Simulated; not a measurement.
# Where the states of TaSi₂ lie

TaSi₂ (space group P6₂22, No. 180); a = 4.780 Å and c = 6.564 Å. Computed with PBE (a plane-wave cutoff of 420 eV and 12 × 12 × 6 k-points); the density of states was taken on 12 × 12 × 8 k-points. Zero is the Fermi level.

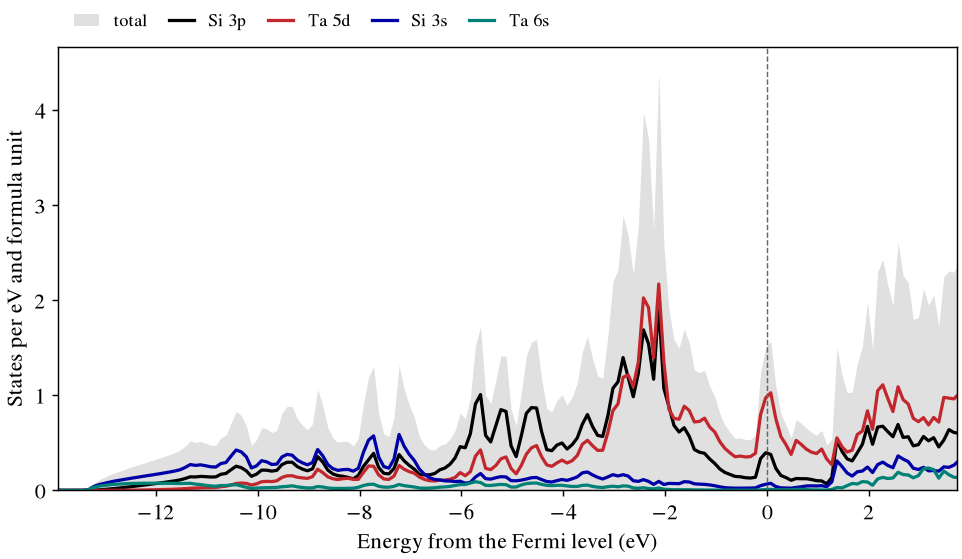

At the Fermi level lie 1.6 states per eV and formula unit, mostly Ta 5d (66 %) with Si 3p (25 %). The Fermi level lies at a peak of the curve, which within 1.5 eV falls to 0.53 below and 0.48 above. The tallest filled peak in the plot stands near −2.1 eV and is a mix of Ta 5d (50 %) and Si 3p (43 %). From the Fermi level filled states run without a break down to −13.3 eV; the lowest 1 eV of this range is a mix of Si 3s (53 %), Ta 6s (33 %) and Si 3p (13 %).

The run has no spin–orbit coupling, which matters for Ta.

Measured cost: 23 s on 4 threads of Intel Xeon Platinum 8488C (Sapphire Rapids), shared host (SCF, states at listed k-points, bands and DOS, PBE, TaSi2, 9 atoms, k-mesh 12×12×6, cutoff 420 eV, dense mesh 12×12×8).
